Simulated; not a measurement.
# Atoms in Rb₉O₂

Rb₉O₂, monoclinic, space group P2₁/m (No. 11); a = 8.359 Å, b = 14.123 Å, c = 11.756 Å and β = 104.3°. Cell and atoms were relaxed with PBE.

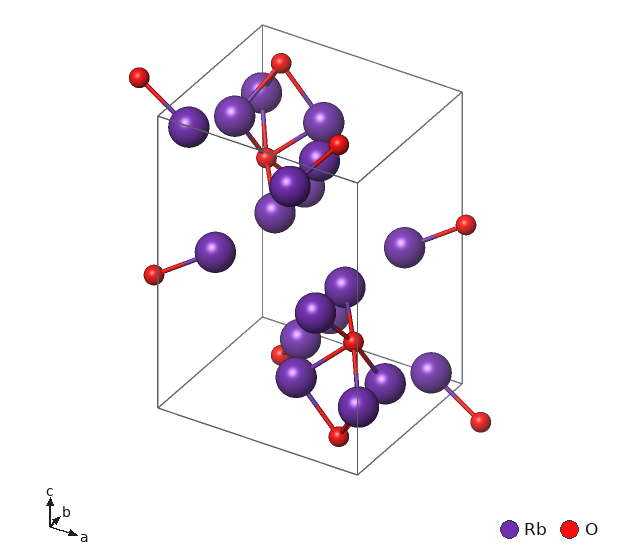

Thin lines mark the conventional cell. Atoms beyond the cell are drawn where they complete the neighbours of those inside.

Of the 18 Rb atoms in the cell, 12 have one O neighbour, 2.72–2.73 Å away. The other 6 have two O neighbours, 2.83–2.86 Å away. Each O is bound to six Rb. The bonds drawn end within small groups of atoms, which aren't bound to one another.

The conventional cell holds 2 formula units in 1344.8 Å³, which makes a density of 1.98 g/cm³. The run says nothing on whether this crystal structure is the stable one.

Measured cost: 7.5 min on 4 threads of Arm Neoverse V2, shared host (cell relaxation, PBE, Rb9O2, 22 atoms, k-mesh 5×3×4, cutoff 420 eV).
